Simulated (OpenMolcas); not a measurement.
**MN15/6-31G(d) (spherical functions) run of PF3 (phosphorus trifluoride)**

We compute a single-point energy of PF3 (phosphorus trifluoride). 

The calculation is run with OpenMolcas 26.06.

5 further runs of the same task are left out: 5 set aside as unsound or not needed.

## (1) The system as given

The species is PF3 (4 atoms), meant as a singlet with charge 0. SMILES: `FP(F)F`. The coordinates come from a PBE0-D4/def2-TZVP relaxation.

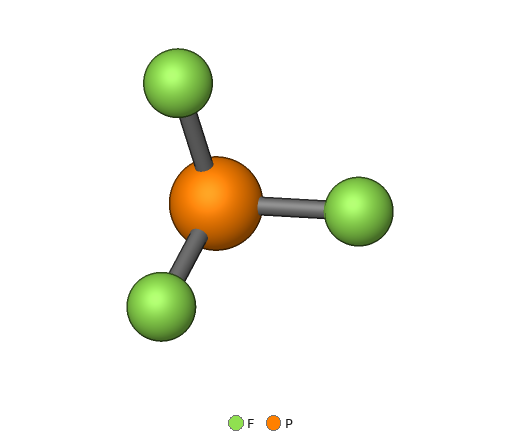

Viewed from a chosen angle; fluorine green, phosphorus orange.

## (2) A single-point energy at MN15/6-31G(d) (spherical functions)

File job.input:

```
>>> EXPORT MOLCAS_PRINT=2

&GATEWAY
 BasLib = $CurrDir
 Coord
 4
 angstrom
 F        0.834400      -0.663200       0.874500
 P       -0.297500       0.314600       0.392300
 F       -1.061900      -0.696500      -0.536900
 F        0.525000       1.045200      -0.730000
 Basis = 6-31Gs
 Group = NoSym

&SEWARD

&SCF
 KSDFT = 2
 1.0 HYB_MGGA_X_MN15
 1.0 MGGA_C_MN15
 Thresholds = 1e-07 0.0001 0.0001 0.001
 PrOrbitals = 1 1
```

The basis set 6-31G* is read from a file made from the Basis Set Exchange's data (not shown).

Run with:

```console
$ export MOLCAS_MEM=1860
$ pymolcas job.input > job.log
```

Q: Predict the results. Wanted: total energy; dipole moment; HOMO energy; LUMO energy; HOMO–LUMO gap.

Computed results:

Level: MN15/6-31G* (spherical functions).

| quantity | value |
| --- | --- |
| total energy | -640.55978 Eh |
| dipole moment | 0.95 D |
| HOMO energy | -9.51 eV |
| LUMO energy | 1.10 eV |
| HOMO–LUMO gap | 10.60 eV |

What this shows: Experiment gives 1.03 D for the dipole moment (NIST CCCBDB), so the computed value is 0.08 D (7 %) too low.

**Sources of the measured values.**

From NIST CCCBDB, for the gas: dipole moment 1.03 D.

Cost: the OpenMolcas run behind this (4 atoms in its input) took 3.6 s on one thread of Arm Neoverse V2. The host was shared with other jobs, which can slow a run.
